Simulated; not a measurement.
In$_{3}$CuAs$_{3}$ (slab)

Input

```
crystal:
  lattice:
    - [4.3044884345, 0.0, 0.0]
    - [-2.1522442173, 3.7277963346, 0.0]
    - [0.0, 0.0, 26.9078502013]
  atoms:
    - { symbol: As, position: [0.0, 0.0, 0.3158929434] }
    - { symbol: In, position: [0.3333333333, 0.6666666667, 0.3485469836] }
    - { symbol: As, position: [0.3333333333, 0.6666666667, 0.4465091042] }
    - { symbol: In, position: [0.6666666667, 0.3333333333, 0.476910634] }
    - { symbol: As, position: [0.6666666667, 0.3333333333, 0.5795009399] }
    - { symbol: In, position: [0.0, 0.0, 0.6075494859] }
    - { symbol: Cu, position: [0.3333333333, 0.6666666667, 0.6506595817] }
basis:
  ecutwfc: 420
kpoints:
  mp_grid: { grid: [9, 9, 1] }
hamiltonian:
  xc: pbesol
scf:
  occupations: { method: gaussian, width: 0.1 }
output:
  forces: true
  eigenvalues: true
  write_density: true
  write_potential: true
  elf: true
  volumetric_format: npy
relax:
  adjacent_minimum: "off"
  f_tol: 0.03
  max_steps: 70
  constraints: [{ sites: [0, 1, 2] }]
efield:
  axis: 3
  dipole_correction: true
  ramp_width: 0.04
```

Run with:

```sh
dft run input.yaml --threads 2 --pin off --max-ram 5120MiB --backend cpu --events-out ev --progress --plain --runs-dir out
```

The fields are those of the run's last geometry, not of the input's.

Computed without spin polarisation; the SCF solution may not be the lowest one.

These are results of an electronic-structure code, DFT PBEsol, scalar-relativistic, plane waves, PAW, not measurements.

Q: What will maps of the valence pseudo-density and electron localisation function show?

A: In–As (2.64 Å): the density is about 0.39 e/Å³ at the midpoint; the ELF is about 0.50 at the midpoint.

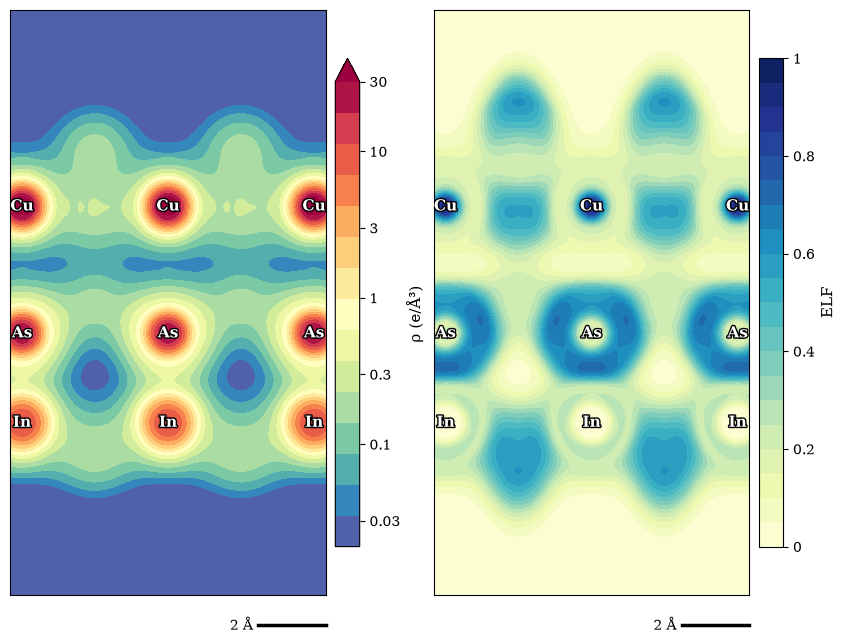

Computed valence pseudo-density and electron localisation function on the (010) plane of the calculation cell, a cut from vacuum to vacuum, in this order. 

The PBEsol relaxation behind this (7 atoms in its input) took 2.2 min of wall time on 2 threads of Intel Xeon 6975P-C (Granite Rapids), with a peak memory of 0.89 GiB. The host was shared with other jobs. The program was a development build.
